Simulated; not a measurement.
# Magnetic transition of Fe₃Al from computed couplings

Fe₃Al, cubic, space group Fm3̄m (No. 225); a = 5.774 Å. Exchange couplings were calculated with the PBEsol functional (a plane-wave cutoff of 420 eV and 12 × 12 × 12 k-points), in the ferromagnetic state. A classical Heisenberg model with these couplings (pairs out to 7.5 Å, 648 spins in a periodic cell) was then sampled by Monte Carlo. The order parameter is 1 when all spins follow the pattern of the state that the couplings come from.

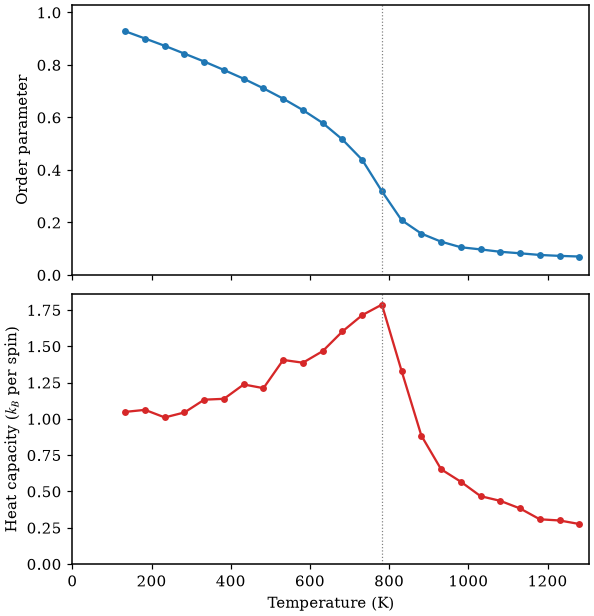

**At what temperature does the order melt in this model?** The heat capacity is highest at 782 K, and the order parameter falls through one half at 692 K.

**Mean-field theory with the same couplings gives 1113 K. How far is that from the simulation, and why?** It lies 42 % above the peak. Mean-field theory leaves out fluctuations; the small cell also moves the peak down by a few per cent.

In experiment too, the crystal is a ferromagnet. The cell is a computed one from the Materials Project, not a measured one.

Measured cost: 7.6 min on 4 threads of Arm Neoverse V1, shared host (SCF, exchange couplings and bands, from a saved state, PBEsol, spin-polarised, AlFe3, 4 atoms, k-mesh 12×12×12, cutoff 420 eV). The earlier runs whose files it reads are not counted.
